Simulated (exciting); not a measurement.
# Li2CO3: the C K edge from the Bethe–Salpeter equation

How far do the exchange and direct terms reshape the C K edge of Li2CO3?

Method: X-ray absorption, core-level Bethe-Salpeter equation, exchange and statically screened direct term, Tamm-Dancoff, all-electron LAPW+lo LDA, in exciting sodium.

## (1) The structure

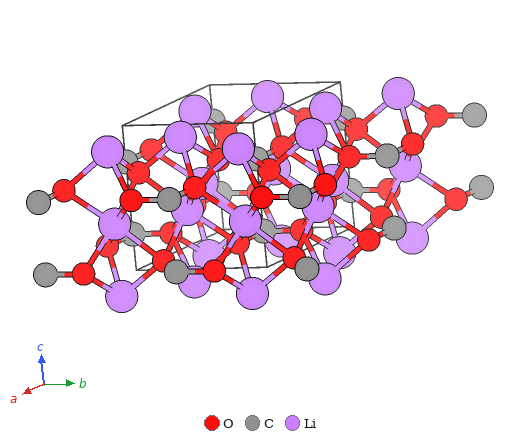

The cell as given, slightly off an axis (oxygen red, carbon grey, lithium purple). 2×2×1 cells are drawn. Some periodic images of atoms are drawn too.

Coordinates:

```xyz
12
Lattice="4.4568 0.0000 0.0000 -2.2284 3.8597 0.0000 0.0000 0.0000 5.1254" Properties=species:S:1:pos:R:3 pbc="T T T"
O    -1.5797    2.7361    3.8441
O     1.5797    2.7361    1.2813
O     3.1594    0.0000    3.8441
O    -0.6487    1.1236    1.2813
O     0.6487    1.1236    3.8441
O     1.2974    0.0000    1.2813
C     0.0000    0.0000    3.8441
C     0.0000    0.0000    1.2813
Li    0.0000    2.5731    2.5627
Li    2.2284    1.2866    0.0000
Li    2.2284    1.2866    2.5627
Li    0.0000    2.5731    0.0000
```

Differences between curves are given as r.m.s. difference over r.m.s. height.

## (2) Ground state

The species files are the program's own, with muffin-tin radii set in the input.

The input, input.xml:

```
<input>
  <title>Li2CO3</title>
  <structure speciespath="." autormt="false" epslat="1.0e-5">
    <crystal>
      <basevect>8.4221297381 0.0000000000 0.0000000000</basevect>
      <basevect>-4.2110648690 7.2937783071 0.0000000000</basevect>
      <basevect>0.0000000000 0.0000000000 9.6856022774</basevect>
    </crystal>
    <species speciesfile="O.xml" rmt="1.189">
      <atom coord="0.0000000000 0.7089000000 0.7500000000"/>
      <atom coord="0.7089000000 0.7089000000 0.2500000000"/>
      <atom coord="0.7089000000 0.0000000000 0.7500000000"/>
      <atom coord="0.0000000000 0.2911000000 0.2500000000"/>
      <atom coord="0.2911000000 0.2911000000 0.7500000000"/>
      <atom coord="0.2911000000 0.0000000000 0.2500000000"/>
    </species>
    <species speciesfile="C.xml" rmt="1.189">
      <atom coord="0.0000000000 0.0000000000 0.7500000000"/>
      <atom coord="0.0000000000 0.0000000000 0.2500000000"/>
    </species>
    <species speciesfile="Li.xml" rmt="1.724">
      <atom coord="0.3333333333 0.6666666667 0.5000000000"/>
      <atom coord="0.6666666667 0.3333333333 0.0000000000"/>
      <atom coord="0.6666666667 0.3333333333 0.5000000000"/>
      <atom coord="0.3333333333 0.6666666667 0.0000000000"/>
    </species>
  </structure>
  <groundstate do="fromscratch" xctype="LDA_PW" ngridk="4 4 3" rgkmax="6.5" gmaxvr="15" nempty="8" swidth="0.001" maxscl="100" epsengy="1e-5"/>
</input>
```

The run is started by

```bash
$ OMP_NUM_THREADS=1 mpirun -n 2 exciting
```

Numbers of over 12 decimals in the logs are rounded to 6 here.

What it wrote:

```text
EXCITING SODIUM started
********************************************************************************
* Ground-state run starting from atomic densities                              *
********************************************************************************
+ Starting initialization                                                      +
[... lattice and species ...]
 Spin treatment                             :    spin-unpolarised
 Number of Bravais lattice symmetries       :      24
[...]
valence-band maximum at    4      0.2500  0.2500  0.0000
     conduction-band minimum at    1      0.0000  0.0000  0.0000
+ Self-consistent loop stopped                                                 +
 STATE.OUT is written
********************************************************************************
* Groundstate module stopped                                                   *
********************************************************************************
 Total time spent (seconds)                 :       476.71
| EXCITING SODIUM stopped                                                      =
[key lines of the parts left out:]
Total energy                               :      -554.52953037
Fermi energy                               :         0.20264993
```

Run time: 8 min. Hardware: 2 MPI ranks of Arm Neoverse V2, shared host.

The mesh shows a gap of 3.59 eV. Core levels (Dirac, from the valence top):

| atom | level | energy (eV) |
| --- | --- | --- |
| O | 1s1/2 | -500.7 |
| C | 1s1/2 | -264.8 |

## (3) A richer basis for the empty states

Each species file gets more local orbitals, built from u and its energy derivative at 0.15 Ha and u at 0.9 Ha.

input.xml is that of step 2.

The input, SPECIES.xml, added lines:

```
<lo l="L">  <!-- L = 0, 1, 2 -->
  <wf matchingOrder="0" trialEnergy="0.1500" searchE="false"/>
  <wf matchingOrder="1" trialEnergy="0.1500" searchE="false"/>
  <wf matchingOrder="0" trialEnergy="0.9000" searchE="false"/>
</lo>
```

The run is started by

```bash
$ OMP_NUM_THREADS=1 mpirun -n 2 exciting
```

What it wrote:

```text
EXCITING SODIUM started
********************************************************************************
* Ground-state run starting from atomic densities                              *
********************************************************************************
+ Starting initialization                                                      +
[... lattice and species ...]
 Spin treatment                             :    spin-unpolarised
 Number of Bravais lattice symmetries       :      24
[...]
valence-band maximum at    4      0.2500  0.2500  0.0000
     conduction-band minimum at    1      0.0000  0.0000  0.0000
+ Self-consistent loop stopped                                                 +
 STATE.OUT is written
********************************************************************************
* Groundstate module stopped                                                   *
********************************************************************************
 Total time spent (seconds)                 :       498.14
| EXCITING SODIUM stopped                                                      =
[key lines of the parts left out:]
Total energy                               :      -554.53179759
Fermi energy                               :         0.20286906
```

Run time: 8.3 min. Hardware: 2 MPI ranks.

Against the first ground state the total energy moves by -5 meV an atom and the gap by 0.00 eV.

## (4) Screening, kernels and BSE for C atom 7

The absorber has 3 O at 1.30 Å (trigonal planar, site symmetry -62m).

input.xml: that of step 3 with these lines changed.

```diff
@@ -27,3 +27,20 @@
   </structure>
-  <groundstate do="fromscratch" xctype="LDA_PW" ngridk="4 4 3" rgkmax="6.5" gmaxvr="15" nempty="8" swidth="0.001" maxscl="100" epsengy="1e-5"/>
+  <groundstate do="skip" xctype="LDA_PW" ngridk="4 4 3" rgkmax="6.5" gmaxvr="15" nempty="8" swidth="0.001" maxscl="100" epsengy="1e-5"/>
+  <xs xstype="BSE" ngridk="3 3 3" ngridq="3 3 3" vkloff="0.097 0.273 0.493" rgkmax="6.5" nempty="35" gqmax="3" lmaxapwwf="5" lmaxemat="2" broad="0.01654" tevout="true">
+    <energywindow intv="9.422 11.039" points="439"/>
+    <screening screentype="full" nempty="59"/>
+    <BSE xas="true" xasspecies="2" xasatom="1" xasedge="K" bsetype="singlet" nstlxas="1 31"/>
+    <qpointset>
+      <qpoint>0 0 0</qpoint>
+    </qpointset>
+    <plan>
+      <doonly task="xsgeneigvec"/>
+      <doonly task="writepmatxs"/>
+      <doonly task="scrgeneigvec"/>
+      <doonly task="scrwritepmat"/>
+      <doonly task="screen"/>
+      <doonly task="scrcoulint"/>
+      <doonly task="exccoulint"/>
+    </plan>
+  </xs>
 </input>
```

The input, input.xml for the last start (plan only):

```
  <plan>
    <doonly task="bse"/>
  </plan>
```

The run is started by

```bash
$ OMP_NUM_THREADS=1 mpirun -n 2 exciting
$ OMP_NUM_THREADS=2 exciting
```

What it wrote:

```text
| EXCITING SODIUM started for task xsgeneigvec ( 301)                          =
One-shot GS runs for BSE calculations
One-shot GS runs for k+qmt/2 grids
Info(xsgeneigvec): Generating eigenvectors for Q-point      1
Info(xsgeneigvec): Generation of eigenvectors finished
| EXCITING SODIUM started for task writepmatxs ( 320)                          =
Info(writepmatxs): Momentum matrix elements finished
| EXCITING SODIUM started for task scrgeneigvec ( 401)                         =
One-shot GS runs for BSE calculations
One-shot GS runs for k+qmt/2 grids
[...]
Info(setup_bse_block): Setting up RR part of hamiltonian
Info(setup_bse_block): Singlet spin state
Info(bse): Diagonalizing RR Hamiltonian (TDA)
Info(bse): Invoking Lapack routine ZHEEVR
      1674 eigen solutions found in the interval:
         i1=       1 i2=    1674
Info(bse): Writing excition energies and oscillator strengths to text file.
Info(makespectrum_dist): Making spectrum using formula for coupling with time reversed AR basis.
Info(makespectrum_dist): Using formalism for vanishing momentum transfer.
Info(writederived): Writing quantities derived from the macroscopic dielectric function.
Info(bselauncher): Spectrum finished for iqmt=  1
Info(bselauncher): All done for BSE type singlet
```

Run time: 26 min. Hardware: 2 MPI ranks.

Wall time by task: xsgeneigvec 2.1 min, writepmatxs 11 s, scrgeneigvec 2.2 min, scrwritepmat 14 s, screen 5.3 min, scrcoulint 7.8 min, exccoulint 7.8 min, bse 5.5 s.

The C K spectrum of C atom 7 (energy from the Kohn–Sham onset, core level to the lowest empty state found on the meshes used, 268.38 eV; the ground-state mesh sets it, and the shifted mesh has its lowest transition 0.22 eV above it; Im ε scaled to the maximum of the singlet run; cut below the end of the band set):

| E (eV) | isotropic | ε ⊥ c | ε ∥ c |
| --- | --- | --- | --- |
| -8.0 | 0.03 | 0.00 | 0.07 |
| -7.0 | 0.06 | 0.00 | 0.18 |
| -6.0 | 0.29 | 0.01 | 0.87 |
| -5.0 | 0.50 | 0.01 | 1.50 |
| -4.0 | 0.09 | 0.01 | 0.25 |
| -3.0 | 0.04 | 0.01 | 0.09 |
| -2.0 | 0.03 | 0.02 | 0.05 |
| -1.0 | 0.04 | 0.03 | 0.06 |
| 0.0 | 0.05 | 0.04 | 0.06 |
| 1.0 | 0.07 | 0.08 | 0.06 |
| 2.0 | 0.16 | 0.23 | 0.03 |
| 3.0 | 0.80 | 1.17 | 0.06 |
| 4.0 | 0.72 | 1.07 | 0.03 |
| 5.0 | 0.24 | 0.33 | 0.07 |
| 6.0 | 0.19 | 0.26 | 0.05 |
| 7.0 | 0.13 | 0.18 | 0.03 |
| 8.0 | 0.11 | 0.14 | 0.04 |
| 9.0 | 0.11 | 0.14 | 0.04 |
| 10.0 | 0.08 | 0.10 | 0.06 |
| 11.0 | 0.06 | 0.06 | 0.05 |
| 12.0 | 0.06 | 0.07 | 0.04 |
| 13.0 | 0.04 | 0.05 | 0.03 |
| 14.0 | 0.04 | 0.03 | 0.05 |
| 15.0 | 0.04 | 0.03 | 0.08 |

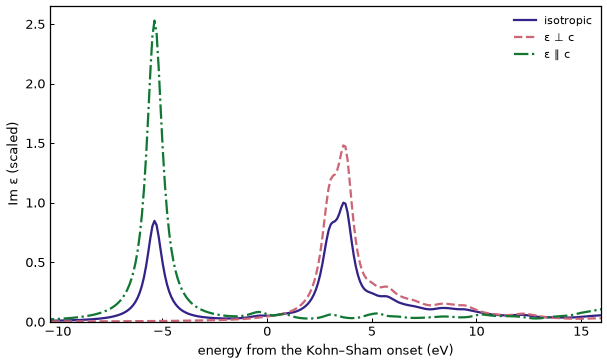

The C K edge of C atom 7.

Maxima (height): -5.4 eV (0.85) and 3.6 eV (1.00).

The Hamiltonian has 1674 rows. The lowest groups of eigenvalues and the brightest ones, on the scale above (the program counts from the shifted mesh's onset, 0.22 eV higher). Core spinors bring spin-forbidden partners, so dark means forbidden by spin or by symmetry, and the shifted mesh splits states that symmetry would keep together:

| energy (eV) | states within 10 meV | relative strength |
| --- | --- | --- |
| -5.740 | 1 | dark |
| -5.374 | 1 | 1.00 |
| -0.784 | 2 | 0.0019 |
| -0.738 | 2 | dark |
| -0.656 | 2 | 0.0017 |
| -0.625 | 2 | 8.7e-4 |
| 2.928 | 1 | 0.18 |
| 2.977 | 1 | 0.30 |
| 3.064 | 1 | 0.13 |
| 3.726 | 1 | 0.48 |
| 3.741 | 1 | 0.44 |
| 5.020 | 1 | 0.037 |

## (5) Independent particles

input.xml: that of step 4 with these lines changed.

```diff
@@ -31,3 +31,3 @@
     <screening screentype="full" nempty="59"/>
-    <BSE xas="true" xasspecies="2" xasatom="1" xasedge="K" bsetype="singlet" nstlxas="1 31"/>
+    <BSE xas="true" xasspecies="2" xasatom="1" xasedge="K" bsetype="IP" nstlxas="1 31"/>
     <qpointset>
@@ -36,9 +36,3 @@
     <plan>
-      <doonly task="xsgeneigvec"/>
-      <doonly task="writepmatxs"/>
-      <doonly task="scrgeneigvec"/>
-      <doonly task="scrwritepmat"/>
-      <doonly task="screen"/>
-      <doonly task="scrcoulint"/>
-      <doonly task="exccoulint"/>
+      <doonly task="bse"/>
     </plan>
```

The run is started by

```bash
$ OMP_NUM_THREADS=2 exciting
```

What it wrote:

```text
| EXCITING SODIUM started for task bse ( 445)                                  =
Info(bselauncher): Init time:    0.533395
Info(bselauncher): Setting up and diagonalizing BSE Hamiltonian.
Info(bselauncher): Using momentum transfer vectors from list :   1 to  1
Info(bselauncher): Distributing qmt-points over   1 processes.
Info(bselauncher): BSE type: IP
Info(bselauncher): Momentum transfer list index: iqmt=  1
Info(bselauncher): Momentum transfer: vqmtl=   0.000   0.000   0.000
Info(bse): Inspecting occupations...
Info(setranges_modxs): Number of non-reduced k-points:       27
[...]
highest unoccupied state:  59
  Opening gap with a scissor of:      0.000/H      0.000/eV
Info(select_transitions): Number of participating transitions:    1674
Info(bse): Selecting transitions...
Info(bse):bsegap (eV):   268.597512
Info(bse): IP requested, nothing much to do
Info(bse): Writing excition energies and oscillator strengths to text file.
Info(makespectrum_dist): Making spectrum using formula for coupling with time reversed AR basis.
Info(makespectrum_dist): Using formalism for vanishing momentum transfer.
Info(writederived): Writing quantities derived from the macroscopic dielectric function.
Info(bselauncher): Spectrum finished for iqmt=  1
Info(bselauncher): All done for BSE type IP
```

Wall time 1.5 s (2 threads).

Maxima (height): 0.6 eV (0.28), 1.2 eV (0.32), 2.4 eV (0.31), 12.7 eV (0.50) and 14.3 eV (0.45); 2 lower ones aren't listed. Against the singlet run the r.m.s. difference is 104 %. The highest maximum lies at 12.7 eV (0.50), against 3.6 eV (1.00).

## (6) Exchange alone

input.xml: that of step 5 with these lines changed.

```diff
@@ -31,3 +31,3 @@
     <screening screentype="full" nempty="59"/>
-    <BSE xas="true" xasspecies="2" xasatom="1" xasedge="K" bsetype="IP" nstlxas="1 31"/>
+    <BSE xas="true" xasspecies="2" xasatom="1" xasedge="K" bsetype="RPA" nstlxas="1 31"/>
     <qpointset>
```

The run is started by

```bash
$ OMP_NUM_THREADS=2 exciting
```

What it wrote:

```text
| EXCITING SODIUM started for task bse ( 445)                                  =
Info(bselauncher): Init time:    0.528735
Info(bselauncher): Setting up and diagonalizing BSE Hamiltonian.
Info(bselauncher): Using momentum transfer vectors from list :   1 to  1
Info(bselauncher): Distributing qmt-points over   1 processes.
Info(bselauncher): BSE type: RPA
Info(bselauncher): Momentum transfer list index: iqmt=  1
Info(bselauncher): Momentum transfer: vqmtl=   0.000   0.000   0.000
Info(bse): Inspecting occupations...
Info(setranges_modxs): Number of non-reduced k-points:       27
[...]
Info(setup_bse_block): Setting up RR part of hamiltonian
Info(setup_bse_block): Using RPA approximation
Info(bse): Diagonalizing RR Hamiltonian (TDA)
Info(bse): Invoking Lapack routine ZHEEVR
      1674 eigen solutions found in the interval:
         i1=       1 i2=    1674
Info(bse): Writing excition energies and oscillator strengths to text file.
Info(makespectrum_dist): Making spectrum using formula for coupling with time reversed AR basis.
Info(makespectrum_dist): Using formalism for vanishing momentum transfer.
Info(writederived): Writing quantities derived from the macroscopic dielectric function.
Info(bselauncher): Spectrum finished for iqmt=  1
Info(bselauncher): All done for BSE type RPA
```

Run time: 6 s. Hardware: 2 threads.

Maxima (height): 1.3 eV (0.29), 2.6 eV (0.35), 9.9 eV (0.24), 12.8 eV (0.48) and 14.5 eV (0.51); 1 lower ones aren't listed. Against the independent-particle run the r.m.s. difference is 16 %. The highest maximum lies at 14.5 eV (0.51), against 12.7 eV (0.50).

## (7) Ground state with other settings

In this try the input is made faulty on purpose, to show what that does.

input.xml: that of step 6 with these lines changed.

```diff
@@ -27,14 +27,3 @@
   </structure>
-  <groundstate do="skip" xctype="LDA_PW" ngridk="4 4 3" rgkmax="6.5" gmaxvr="15" nempty="8" swidth="0.001" maxscl="100" epsengy="1e-5"/>
-  <xs xstype="BSE" ngridk="3 3 3" ngridq="3 3 3" vkloff="0.097 0.273 0.493" rgkmax="6.5" nempty="35" gqmax="3" lmaxapwwf="5" lmaxemat="2" broad="0.01654" tevout="true">
-    <energywindow intv="9.422 11.039" points="439"/>
-    <screening screentype="full" nempty="59"/>
-    <BSE xas="true" xasspecies="2" xasatom="1" xasedge="K" bsetype="RPA" nstlxas="1 31"/>
-    <qpointset>
-      <qpoint>0 0 0</qpoint>
-    </qpointset>
-    <plan>
-      <doonly task="bse"/>
-    </plan>
-  </xs>
+  <groundstate do="fromscratch" xctype="LDA_PW" ngridk="4 4 3" rgkmax="4.5" gmaxvr="14" nempty="8" swidth="0.001" maxscl="100" epsengy="1e-5"/>
 </input>
```

SPECIES.xml, added lines is that of step 3.

The run is started by

```bash
$ OMP_NUM_THREADS=1 mpirun -n 2 exciting
```

What it wrote:

```text
EXCITING SODIUM started
********************************************************************************
* Ground-state run starting from atomic densities                              *
********************************************************************************
+ Starting initialization                                                      +
[... lattice and species ...]
 Spin treatment                             :    spin-unpolarised
 Number of Bravais lattice symmetries       :      24
[...]
valence-band maximum at    3      0.5000  0.0000  0.0000
     conduction-band minimum at    1      0.0000  0.0000  0.0000
+ Self-consistent loop stopped                                                 +
 STATE.OUT is written
********************************************************************************
* Groundstate module stopped                                                   *
********************************************************************************
 Total time spent (seconds)                 :        68.17
| EXCITING SODIUM stopped                                                      =
[key lines of the parts left out:]
Total energy                               :      -554.00475051
Fermi energy                               :         0.20181075
```

Wall time 69 s (2 MPI ranks).

Against the second ground state the total energy moves by 1195 meV an atom and the gap by 0.02 eV.

[end of part 1 of 2]

[Banner, clock and machine lines of the logs are left out without a mark of their own.]

[Logs are printed without paths, hosts, clocks, repeated set-up lines and the standing remarks that a program may print on its own settings, such as how far it seeks lower states.]

[Hosts, paths, dates, database ids (printed as entryN), source tags and the programs' standing remarks are cut or masked in the printed files.]
